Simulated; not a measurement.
**SrAl2S4 (Cccm): Sr_i (6-fold void), q = +1**

Aim: the structure, spin and electronic states of Sr_i (6-fold void) in SrAl2S4 (Cccm) with charge +1. The model is a cell of 56 host atoms with 1 Sr put in.

Calculated with an electronic-structure code; plane-wave PAW DFT, PBEsol; relaxation and single points of a defect supercell at fixed charge in a uniform background.

## (1) Starting point

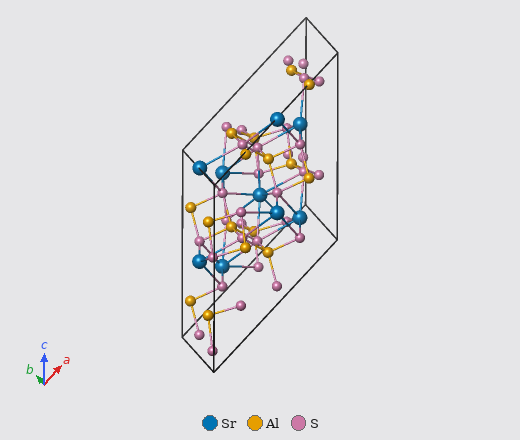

The starting structure, seen slightly off an axis (strontium blue, aluminium orange, sulfur pink). Bonds to atoms that aren't drawn are left out.

The cell holds 57 atoms: 9 Sr, 16 Al and 32 S. Its edges and angles: a = 14.695 Å, b = 11.978 Å, c = 11.937 Å, α = 75.8°, β = 52.2°, γ = 52.0°. It derives from SrAl2S4 (space group Cccm). Nearest the centre at fractional (0.111, 0.111, 0.889): Sr57 at 0.00 Å, S30 at 2.94 Å, S27 at 2.94 Å, Sr3 at 2.97 Å, Sr2 at 2.97 Å, S46 at 3.04 Å, S45 at 3.04 Å, S44 at 3.21 Å. The cell carries charge +1.

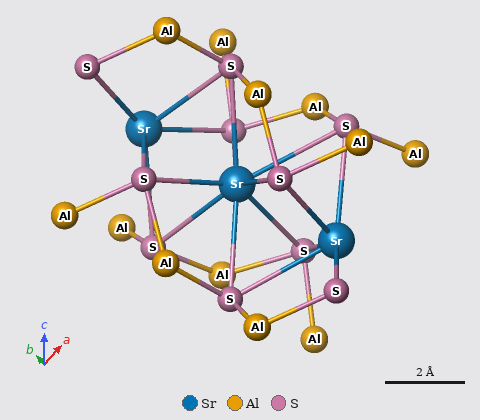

The atoms within 5 Å of the centre.

The host's dielectric constants go in as inputs: (5.15, 4.65, 4.64) for the electrons alone, (9.32, 8.46, 7.92) with the ions, from a response run on this crystal (DFPT, PBEsol) at that run's own cell.

The cell's shortest repeat is 11.8 Å.

The total moment is held at 1 μB.

## (2) Relaxing the atoms, PBEsol

Each atom starts 0.05 Å or so off its site in a random direction: a symmetric start keeps its symmetry, and would miss off-centre moves and Jahn–Teller distortions. Forces are taken at one point at (¼, ¼, ¼). The cell holds 1 electron fewer than the neutral one, with a uniform background that keeps it neutral on the whole. The electron count is odd, so at least one spin is unpaired; this run locks the moment at 1 μB.

Contents of qp1_M1.relax/input.yaml:

```yaml
crystal:
  lattice:
    - [0.0, 10.36681709, 10.41477452]
    - [5.91708563, 0.0, 10.41477452]
    - [5.91708563, 10.36681709, 0.0]
  atoms:
    - { symbol: Sr, position: [0.375, 0.875, 0.125] }
    - { symbol: Sr, position: [0.375, 0.875, 0.625] }
    - { symbol: Sr, position: [0.875, 0.375, 0.125] }
    - { symbol: Sr, position: [0.875, 0.375, 0.625] }
    - { symbol: Sr, position: [0.125, 0.625, 0.375] }
    - { symbol: Sr, position: [0.125, 0.625, 0.875] }
    - { symbol: Sr, position: [0.625, 0.125, 0.375] }
    - { symbol: Sr, position: [0.625, 0.125, 0.875] }
    - { symbol: Al, position: [0.11860939, 0.88139061, 0.11981368] }
    - { symbol: Al, position: [0.11860939, 0.88139061, 0.61981368] }
    - { symbol: Al, position: [0.61860939, 0.38139061, 0.11981368] }
    - { symbol: Al, position: [0.61860939, 0.38139061, 0.61981368] }
    - { symbol: Al, position: [0.38139061, 0.61860939, 0.38018632] }
    - { symbol: Al, position: [0.38139061, 0.61860939, 0.88018632] }
    - { symbol: Al, position: [0.88139061, 0.11860939, 0.38018632] }
    - { symbol: Al, position: [0.88139061, 0.11860939, 0.88018632] }
    - { symbol: Al, position: [0.36981368, 0.13018632, 0.36860939] }
    - { symbol: Al, position: [0.36981368, 0.13018632, 0.86860939] }
    - { symbol: Al, position: [0.86981368, 0.63018632, 0.36860939] }
    - { symbol: Al, position: [0.86981368, 0.63018632, 0.86860939] }
    - { symbol: Al, position: [0.13018632, 0.36981368, 0.13139061] }
    - { symbol: Al, position: [0.13018632, 0.36981368, 0.63139061] }
    - { symbol: Al, position: [0.63018632, 0.86981368, 0.13139061] }
    - { symbol: Al, position: [0.63018632, 0.86981368, 0.63139061] }
    - { symbol: S, position: [0.32363615, 0.67636385, 0.09106717] }
    - { symbol: S, position: [0.32363615, 0.67636385, 0.59106717] }
    - { symbol: S, position: [0.82363615, 0.17636385, 0.09106717] }
    - { symbol: S, position: [0.82363615, 0.17636385, 0.59106717] }
    - { symbol: S, position: [0.17636385, 0.82363615, 0.40893283] }
    - { symbol: S, position: [0.17636385, 0.82363615, 0.90893283] }
    - { symbol: S, position: [0.67636385, 0.32363615, 0.40893283] }
    - { symbol: S, position: [0.67636385, 0.32363615, 0.90893283] }
    - { symbol: S, position: [0.34106717, 0.15893283, 0.07363615] }
    - { symbol: S, position: [0.34106717, 0.15893283, 0.57363615] }
    - { symbol: S, position: [0.84106717, 0.65893283, 0.07363615] }
    - { symbol: S, position: [0.84106717, 0.65893283, 0.57363615] }
    - { symbol: S, position: [0.15893283, 0.34106717, 0.42636385] }
    - { symbol: S, position: [0.15893283, 0.34106717, 0.92636385] }
    - { symbol: S, position: [0.65893283, 0.84106717, 0.42636385] }
    - { symbol: S, position: [0.65893283, 0.84106717, 0.92636385] }
    - { symbol: S, position: [0.41743096, 0.91743096, 0.33256904] }
    - { symbol: S, position: [0.41743096, 0.91743096, 0.83256904] }
    - { symbol: S, position: [0.91743096, 0.41743096, 0.33256904] }
    - { symbol: S, position: [0.91743096, 0.41743096, 0.83256904] }
    - { symbol: S, position: [0.08256904, 0.08256904, 0.16743096] }
    - { symbol: S, position: [0.08256904, 0.08256904, 0.66743096] }
    - { symbol: S, position: [0.58256904, 0.58256904, 0.16743096] }
    - { symbol: S, position: [0.58256904, 0.58256904, 0.66743096] }
    - { symbol: S, position: [0.08256904, 0.58256904, 0.16743096] }
    - { symbol: S, position: [0.08256904, 0.58256904, 0.66743096] }
    - { symbol: S, position: [0.58256904, 0.08256904, 0.16743096] }
    - { symbol: S, position: [0.58256904, 0.08256904, 0.66743096] }
    - { symbol: S, position: [0.41743096, 0.41743096, 0.33256904] }
    - { symbol: S, position: [0.41743096, 0.41743096, 0.83256904] }
    - { symbol: S, position: [0.91743096, 0.91743096, 0.33256904] }
    - { symbol: S, position: [0.91743096, 0.91743096, 0.83256904] }
    - { symbol: Sr, position: [0.110877, 0.110877, 0.889123] }
  host:
    repeats: [1, 1, 1]
    atoms:
      - { symbol: Sr, position: [0.375, 0.875, 0.125] }
      - { symbol: Sr, position: [0.375, 0.875, 0.625] }
      # ... 54 more atoms of the perfect host
total_charge: 1
basis:
  ecutwfc: 420
  xc_grid: 2
hamiltonian:
  xc: pbesol
kpoints:
  mp_grid: { grid: [1, 1, 1], shift: [0.25, 0.25, 0.25] }
magnetization:
  spin_polarized: true
  initial_magnetization: 1
  spin_locking: { lock_magnetization: hard }
scf:
  occupations: { method: fixed }
  max_iter: 60
output:
  forces: true
  charged_corrections:
    epsilon: [5.15, 4.65, 4.64]
    static_epsilon: [9.32, 8.46, 7.92]
    defect_position: [0.110877, 0.110877, 0.889123]
relax:
  f_tol: 0.02
  max_steps: 80
  random_displacement: { amplitude: 0.05, seed: 4940 }
checkpoint:
  write: "../qp1_M1.relax.run"
  compress: false
  write_wavefunctions: true
  write_every: 100000
```

The run is started by

```console
$ dft run input.yaml --threads 4 --pin off --max-ram 7536MiB --backend cpu --events-out ev --progress --plain --runs-dir out
```

Numbers of over 12 decimals in the logs are rounded to 6 here.

Log:

```text
[... repeated set-up lines and file paths are left out, and long positions are rounded to six places ...]
Engine: dft, aarch64-unknown-linux-gnu
Pseudopotentials: kind: paw
Pseudopotential: Sr, paw, valence charge 10, recommended cutoff 420 eV (normal), Sr.paw
Pseudopotential: Al, paw, valence charge 3, recommended cutoff 420 eV (normal), Al.paw
Pseudopotential: S, paw, valence charge 6, recommended cutoff 420 eV (normal), S.paw
Functional definition: PBEsol
  exchange = pbesol_x
  correlation = pbesol_c
Crystal: 57 atoms, lattice volume = 1277.713 Å³
Basis set: ecut = 420 eV, 24919 PW (Γ), exchange–correlation on 200×162×160 points (8 copies of the dense FFT grid, shifted against one another)
Bands: 222, of which v1, the nominal top of the filled ones, is band 165 counted from 1 (164 counted from 0)
Symmetry: 1 space group operations
k-points: 1
Non-local potential: Sr, projectors of the file, l = 0: 3, l = 1: 2, l = 2: 2
Non-local potential: Al, projectors of the file, l = 0: 2, l = 1: 2, l = 2: 1
Non-local potential: S, projectors of the file, l = 0: 2, l = 1: 2, l = 2: 2
PAW form: soft (Blöchl's): semilocal exchange-correlation on the pseudo side does not see the compensation charge
PAW frozen core: Sr, regenerated for the run's functional, and the local potential with it (the file was generated under x = pbe(κ = 0.804, μ = 0.219515), c = pbe(β = 0.066725))
PAW frozen core: Al, regenerated for the run's functional, and the local potential with it (the file was generated under x = pbe(κ = 0.804, μ = 0.219515), c = pbe(β = 0.066725))
PAW frozen core: S, regenerated for the run's functional, and the local potential with it (the file was generated under x = pbe(κ = 0.804, μ = 0.219515), c = pbe(β = 0.066725))
PAW one-centre angular grid: Sr, 110 points (default); XC on 64 Gauss nodes
PAW one-centre angular grid: Al, 110 points (default); XC on 64 Gauss nodes
PAW one-centre angular grid: S, 110 points (default); XC on 64 Gauss nodes
Initial density: superposition of atomic densities (chi_scale 0.1, normalization cell, long waves kept (reshape's long-wave potential 0.23 eV rms))
Starting moments: Σ|m| = 1 μB on 57 of 57 sites
Initial wavefunctions: pseudopotential atomic-orbital guess
Functional: x = pbesol(κ = 0.804, μ = 0.123457), c = pbesol(β = 0.046)
SCF iter   1: F=—  HF=-68244.705078 eV  |F-HF|=—  |Δ(HF+E_count)|=         —  Δρ=2.10e-2 (↑2.10e-2 ↓1.96e-2)  dr2=5.80e1  dr2_m=7.90e-2  M=1.000 μB ∫|m|=1.012 μB  β_m=0.30  ethr=3.10e-3  ⟨swp⟩=8.0  Hψ=1966  notcnv=0  defer=110
preconditioner: auto → Resta (q_TF=auto, 2.176 Å⁻¹)  ε∞=4.1  [insulator: Δε(μ)=0.277 eV  Ē_g=9.422 eV  n_scr=192 (ndim 8)  ℏωp=16.7 eV  f_vac=0.000  ε∞_Penn≈4.1]
spin=Collinear: Resta preconditioning applied to the charge; magnetization (m = ρ↑ − ρ↓) channel mixes plain (no charge-response kernel on spin).
SCF iter   2: F=—  HF=-68235.035075 eV  |F-HF|=—  |Δ(HF+E_count)|=    9.67e0  Δρ=1.45e-2 (↑1.45e-2 ↓1.37e-2)  dr2=2.28e1  dr2_m=5.63e-2  M=1.000 μB ∫|m|=1.021 μB  β_m=0.56  ethr=3.10e-3  ⟨swp⟩=5.0  Hψ=807  notcnv=0  defer=108
SCF iter   3: F=—  HF=-68227.641050 eV  |F-HF|=—  |Δ(HF+E_count)|=    7.39e0  Δρ=3.80e-3 (↑3.72e-3 ↓3.80e-3)  dr2=1.34e0  dr2_m=9.60e-4  M=1.000 μB ∫|m|=1.072 μB  β_m=0.66  ethr=3.10e-3  ⟨swp⟩=6.0  Hψ=845  notcnv=0  defer=109
SCF iter   4: F=—  HF=-68227.380645 eV  |F-HF|=—  |Δ(HF+E_count)|=   2.60e-1  Δρ=1.43e-3 (↑1.43e-3 ↓1.31e-3)  dr2=8.91e-2  dr2_m=3.07e-3  M=1.000 μB ∫|m|=1.094 μB  β_m=0.82  ethr=4.06e-4  ⟨swp⟩=5.5  Hψ=1353  notcnv=0  defer=111
SCF iter   5: F=—  HF=-68227.416039 eV  |F-HF|=—  |Δ(HF+E_count)|=   3.54e-2  Δρ=2.53e-4 (↑2.52e-4 ↓2.53e-4)  dr2=8.31e-3  dr2_m=3.05e-5  M=1.000 μB ∫|m|=1.099 μB  β_m=0.91  ethr=2.71e-5  ⟨swp⟩=5.0  Hψ=689  notcnv=0  defer=111
SCF iter   6: F=—  HF=-68227.425980 eV  |F-HF|=—  |Δ(HF+E_count)|=   9.94e-3  Δρ=1.03e-4 (↑9.82e-5 ↓1.03e-4)  dr2=1.32e-3  dr2_m=1.16e-5  M=1.000 μB ∫|m|=1.103 μB  β_m=0.95  ethr=2.53e-6  ⟨swp⟩=4.0  Hψ=647  notcnv=0  defer=111
SCF iter   7: F=—  HF=-68227.428803 eV  |F-HF|=—  |Δ(HF+E_count)|=   2.82e-3  Δρ=3.74e-5 (↑3.74e-5 ↓3.66e-5)  dr2=1.78e-4  dr2_m=6.04e-7  M=1.000 μB ∫|m|=1.104 μB  β_m=0.98  ethr=4.02e-7  ⟨swp⟩=3.5  Hψ=655  notcnv=0  defer=111
SCF iter   8: F=—  HF=-68227.429097 eV  |F-HF|=—  |Δ(HF+E_count)|=   2.93e-4  Δρ=1.51e-5 (↑1.26e-5 ↓1.51e-5)  dr2=2.62e-5  dr2_m=1.89e-7  M=1.000 μB ∫|m|=1.104 μB  β_m=0.99  ethr=5.42e-8  ⟨swp⟩=2.5  Hψ=636  notcnv=0  defer=111
SCF iter   9: F=—  HF=-68227.429122 eV  |F-HF|=—  |Δ(HF+E_count)|=   2.49e-5  Δρ=5.23e-6 (↑5.05e-6 ↓5.23e-6)  dr2=1.66e-6  dr2_m=1.04e-7  M=1.000 μB ∫|m|=1.104 μB  β_m=0.99  ethr=3.04e-9  ⟨swp⟩=5.0  Hψ=1405  notcnv=0
SCF iter  10: F=-68227.429123 eV  HF=-68227.429123 eV  |F-HF|=1.04e-7  |Δ(HF+E_count)|=   1.65e-6  Δρ=2.07e-6 (↑2.07e-6 ↓1.58e-6)  dr2=2.79e-7  dr2_m=7.67e-9  M=1.000 μB ∫|m|=1.104 μB  ethr=5.06e-10  ⟨swp⟩=4.0  Hψ=1103  notcnv=0
SCF 1 converged in 10 iterations: F = -68227.429123 eV  dr2 = 2.79e-7
  greatest PAW one-centre occupation: 0.987 electrons in one spin orbital (limit 2), on the Sr atom at site 56 (counted from 0), in its partial waves of l = 0
relax step   1: F+E_penalty+E_count = -68227.42912306 eV  Δ(F+E_penalty+E_count) = +0.000e0 eV  max|allowed force component| = 2.536e0 eV/Å  Δτ_max = 0.0000 Å  (10 SCF iters, dr2 threshold 1.00e-5 eV, accepted)
[... the SCF cycles and remarks between the steps are left out from here to the last step ...]
relax step   2: F+E_penalty+E_count = -68228.65247750 eV  Δ(F+E_penalty+E_count) = -1.223e0 eV  max|allowed force component| = 1.169e0 eV/Å  Δτ_max = 0.1985 Å  (6 SCF iters, dr2 threshold 1.00e-4 eV, accepted)
relax step   3: F+E_penalty+E_count = -68229.27619570 eV  Δ(F+E_penalty+E_count) = -6.237e-1 eV  max|allowed force component| = 6.889e-1 eV/Å  Δτ_max = 0.2000 Å  (6 SCF iters, dr2 threshold 8.54e-5 eV, accepted)
relax step   4: F+E_penalty+E_count = -68229.38421442 eV  Δ(F+E_penalty+E_count) = -1.080e-1 eV  max|allowed force component| = 3.911e-1 eV/Å  Δτ_max = 0.0895 Å  (5 SCF iters, dr2 threshold 1.00e-4 eV, accepted)
relax step   5: F+E_penalty+E_count = -68229.44432262 eV  Δ(F+E_penalty+E_count) = -6.011e-2 eV  max|allowed force component| = 4.079e-2 eV/Å  Δτ_max = 0.1482 Å  (6 SCF iters, dr2 threshold 4.93e-5 eV, accepted)
relax step   6: F+E_penalty+E_count = -68229.44432608 eV  Δ(F+E_penalty+E_count) = -3.467e-6 eV  max|allowed force component| = 4.152e-2 eV/Å  Δτ_max = 0.0000 Å  (4 SCF iters, accepted)
relax step   7: F+E_penalty+E_count = -68229.37653735 eV  Δ(F+E_penalty+E_count) = +6.779e-2 eV  max|allowed force component| = 2.281e-1 eV/Å  Δτ_max = 0.0542 Å  (8 SCF iters, rejected (line search))
relax step   8: F+E_penalty+E_count = -68229.44659276 eV  Δ(F+E_penalty+E_count) = -2.267e-3 eV  max|allowed force component| = 6.656e-2 eV/Å  Δτ_max = 0.0271 Å  (7 SCF iters, accepted)
relax step   9: F+E_penalty+E_count = -68229.44730727 eV  Δ(F+E_penalty+E_count) = -7.145e-4 eV  max|allowed force component| = 2.781e-2 eV/Å  Δτ_max = 0.0145 Å  (5 SCF iters, dr2 threshold 4.43e-6 eV, accepted)
SCF iter   1: F=—  HF=-68229.446417 eV  |F-HF|=—  |Δ(HF+E_count)|=         —  Δρ=7.34e-5 (↑7.34e-5 ↓6.45e-5)  dr2=3.91e-4  dr2_m=5.42e-6  M=1.000 μB ∫|m|=1.088 μB  β_m=0.30  ethr=3.26e-6  ⟨swp⟩=5.5  Hψ=755  notcnv=0  defer=111
SCF iter   2: F=—  HF=-68229.446360 eV  |F-HF|=—  |Δ(HF+E_count)|=   5.69e-5  Δρ=5.07e-5 (↑5.07e-5 ↓4.53e-5)  dr2=1.69e-4  dr2_m=2.28e-6  M=1.000 μB ∫|m|=1.088 μB  β_m=0.60  ethr=1.19e-7  ⟨swp⟩=2.0  Hψ=684  notcnv=0  defer=111
SCF iter   3: F=—  HF=-68229.446317 eV  |F-HF|=—  |Δ(HF+E_count)|=   4.29e-5  Δρ=9.49e-6 (↑9.49e-6 ↓9.05e-6)  dr2=3.72e-6  dr2_m=2.99e-8  M=1.000 μB ∫|m|=1.088 μB  β_m=0.70  ethr=5.15e-8  ⟨swp⟩=2.5  Hψ=635  notcnv=0  defer=104
SCF iter   4: F=—  HF=-68229.447431 eV  |F-HF|=—  |Δ(HF+E_count)|=   1.11e-3  Δρ=2.39e-6 (↑2.13e-6 ↓2.39e-6)  dr2=2.91e-7  dr2_m=5.31e-9  M=1.000 μB ∫|m|=1.088 μB  β_m=0.77  ethr=1.13e-9  ⟨swp⟩=2.0  Hψ=595  notcnv=0  defer=103
iter 5 did not close the SCF: its close was put off for a magnetic moment that had not settled (scf_convergence_deferred on its scf_iter line)
SCF iter   5: F=-68229.447431 eV  HF=-68229.447431 eV  |F-HF|=4.44e-9  |Δ(HF+E_count)|=   6.36e-8  Δρ=6.64e-7 (↑6.64e-7 ↓5.98e-7)  dr2=2.52e-8  dr2_m=6.11e-10  M=1.000 μB ∫|m|=1.088 μB  β_m=0.89  ethr=3.04e-11  ⟨swp⟩=4.5  Hψ=1381  notcnv=0
SCF iter   6: F=-68229.447431 eV  HF=-68229.447431 eV  |F-HF|=1.60e-10  |Δ(HF+E_count)|=   1.02e-8  Δρ=1.67e-7 (↑1.65e-7 ↓1.67e-7)  dr2=2.79e-9  dr2_m=1.48e-11  M=1.000 μB ∫|m|=1.088 μB  ethr=7.66e-12  ⟨swp⟩=1.5  Hψ=1106  notcnv=0
SCF 10 converged in 6 iterations: F = -68229.447431 eV  dr2 = 2.79e-9
relax step  10: F+E_penalty+E_count = -68229.44743083 eV  Δ(F+E_penalty+E_count) = -1.236e-4 eV  max|allowed force component| = 6.239e-3 eV/Å  Δτ_max = 0.0058 Å  (6 SCF iters, accepted)
NSCF: frozen V_eff on 1 k-points
the band table was solved once a step of the walk had ended and its energy, with any forces and stress, was formed, with the checks that follow a solve (2440 applications of the Hamiltonian). They found nothing against the state; [...]
SCF converged after 6 iterations
Stability checked in part: among states of this total moment the steps that led to this state did not find it unstable. No probe was made; neither looks for a lower state of another moment (fixed_total_moment; see scf.lower_state_search)
Magnetization: 1.0000 μB (165.0000 up, 164.0000 down)
Absolute magnetization: 1.0878 μB (∫|ρ↑−ρ↓|, with the PAW one-centre terms)
Spin contamination: 0.0021 ħ² per cell (⟨S²⟩ above its minimum at these occupations)
Per-site moments (μB) at R_I (Å): [(0.00198472, 1.256467), (0.063098, 1.218522), (0.063520, 1.220073), [... 54 left out ...]
Free energy (F): -68229.447431 eV
Harris-Foulkes:  -68229.447431 eV  (|F-HF|=1.60e-10)
Internal energy: -68229.447431 eV  (E = F + TS)
E sigma→0 (E₀):  -68229.447431 eV
Fermi energy:    8.014965 (↑ 8.014965, ↓ 4.614207) eV
--- Per-component energies (eV) ---
  E_band       = -997.344532
  E_kinetic    = 6023.558277
  E_local      = -10729.945314  (includes V_loc(G=0)·N_el)
  E_nonlocal   = 2903.608834
  E_hartree    = 3068.201256
  E_xc         = -5267.648381
  E_vxc        = -4737.729406  (∫ρ·V_xc dr)
  E_paw        = -49771.458296  (= ΣΔE_a)
  E_vpaw       = -593.239115  (= ΣTr[D̂ρ^β])
  E_aug_tail   = -0.000000  (compensation charges beyond the density's cutoff)
  E_ewald      = -14459.261535
  E_core_change = 3.497729  (= ΣΔE_core)
  E_smearing   = -0.000000  (= −TS)
  E_closure    = 0.000000  (closes the sum)
  E_deformation_potential = 12.709573  (in the stress; not in F)
  Σ components = -68229.447431   (vs F -68229.447431, Δ=0.00e0)
--- Forces (eV/Å), atoms counted from 1 ---
  atom   1  Sr     0.00121873     0.00069525    -0.00166236
  atom   2  Sr     0.00118414    -0.00144754    -0.00006110
  atom   3  Sr     0.00024502    -0.00083926    -0.00289501
  [... 12 atoms left out ...]
  atom  16  Al     0.00358242    -0.00081466    -0.00132234
  [... 10 atoms left out ...]
  atom  27  S      0.00073403     0.00079088     0.00107320
  [... 2 atoms left out ...]
  atom  30  S     -0.00037574     0.00145833     0.00001030
  [... 11 atoms left out ...]
  atom  42  S     -0.00196898     0.00093163     0.00115056
  [... 1 atom left out ...]
  atom  44  S     -0.00246935     0.00082343    -0.00039629
  atom  45  S     -0.00392880    -0.00133205     0.00037919
  atom  46  S     -0.00623891    -0.00026309    -0.00104923
  [... 10 atoms left out ...]
  atom  57  Sr     0.00103871     0.00279319     0.00259500
  max |Σ_I F_I| component: 1.83e-5 eV/Å
--- Charged-cell corrections in eV (Makov–Payne, q = +1.000 e, ε = [9.320, 8.460, 7.920]) ---
  F (periodic)     = -68229.447431  (uncorrected; the corrections below are reported, never added to it)
  E_corr1          = +0.223219  (monopole, q²α_M/2ε̄L, of the cell on which ε is isotropic)
  F Makov-Payne    = -68229.224212  (F + E_corr1; no measured alignment; for a localised charge, not one spread in a band: unchecked)
  no potential alignment in this run, which stands beside a crystal: run the host's input off dft write-host-input, and read the two finished runs by dft place-levels (neither reads a slab, a wire or a sheet, whose cell leaves a vacuum)
--- Band table (eV) ---
  k-point 0 ↑: bands = ["-28.7373", "-28.7343", "-28.6724", "-28.6644", [... 214 left out ...] "10.9494", "11.0071", "11.0533", "11.0642"]
  k-point 0 ↓: bands = ["-28.7368", "-28.7332", "-28.6713", "-28.6632", [... 214 left out ...] "10.9888", "11.0266", "11.0799", "11.0934"]
--- Relaxed structure (10 steps of the walk, 9 accepted, 0 SCFs on fresh bases) ---
  F+E_penalty+E_count = -68229.44743083 eV   max|allowed force component| = 6.239e-3 eV/Å
  atoms:
    - { symbol: Sr, position: [0.372977, 0.877199, 0.122765] }
    - { symbol: Sr, position: [0.425180, 0.825695, 0.575658] }
    - { symbol: Sr, position: [0.826013, 0.424033, 0.173793] }
    [... 12 atoms left out ...]
    - { symbol: Al, position: [0.877150, 0.118460, 0.881961] }
    [... 10 atoms left out ...]
    - { symbol: S, position: [0.825983, 0.182300, 0.087523] }
    [... 2 atoms left out ...]
    - { symbol: S, position: [0.182758, 0.825946, 0.904814] }
    [... 11 atoms left out ...]
    - { symbol: S, position: [0.416420, 0.921584, 0.827497] }
    [... 1 atom left out ...]
    - { symbol: S, position: [0.921839, 0.415719, 0.835169] }
    - { symbol: S, position: [0.078325, 0.084018, 0.165377] }
    - { symbol: S, position: [0.084880, 0.077874, 0.672090] }
    [... 10 atoms left out ...]
    - { symbol: Sr, position: [0.125523, 0.124388, 0.875294] }
```

Run time: 3.8 min. Hardware: 4 threads of Arm Neoverse V1, shared host; peak memory 3.2 GiB; 15 min of CPU time.

(Part 1 of 2 ends here.)

[Logs are printed without paths, hosts, clocks, repeated set-up lines and the standing remarks that a program may print on its own settings, such as how far it seeks lower states.]

[Hosts, paths, dates, database ids (printed as entryN), source tags and the programs' standing remarks are cut or masked in the printed files.]

[A defect's name tells the site on which it was built; relaxed atoms can leave that site.]

[For some hosts the program warned that the k-mesh of the response run may be too coarse for force constants and the static dielectric constant; such warnings are not shown here.]
